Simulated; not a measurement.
# Relaxation around Cl on the O site in SnO₂

Cl on the O site in SnO₂, a crystal with space group P4₂/mnm: charge state +1, in a supercell of 72 atoms. The atoms were relaxed with r²SCAN.

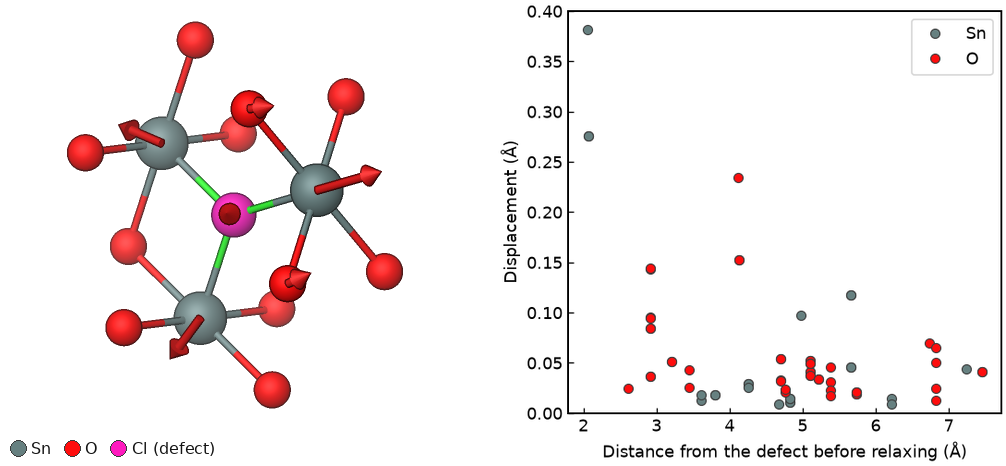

Left: the surroundings of the defect before relaxing, with arrows 4 times as long as the displacements. Right: how far each other atom moves.

The nearest neighbours of the Cl atom are three Sn. Their distance from it grows from 2.06 to 2.38 Å on average. Cl itself leaves the site's centre by 0.19 Å. The largest displacement of another atom is 0.38 Å; beyond 4.8 Å, half the shortest distance between a defect and its periodic image, no atom moves by more than 0.12 Å.

The run (relaxation of atoms, r2SCAN, Sn24ClO47, 72 atoms, charge +1, k-mesh 1×1×1, cutoff 500 eV) took 3.4 min on 4 threads of Intel Xeon Platinum 8259CL at 2.50GHz (Skylake/Cascade Lake), shared host.
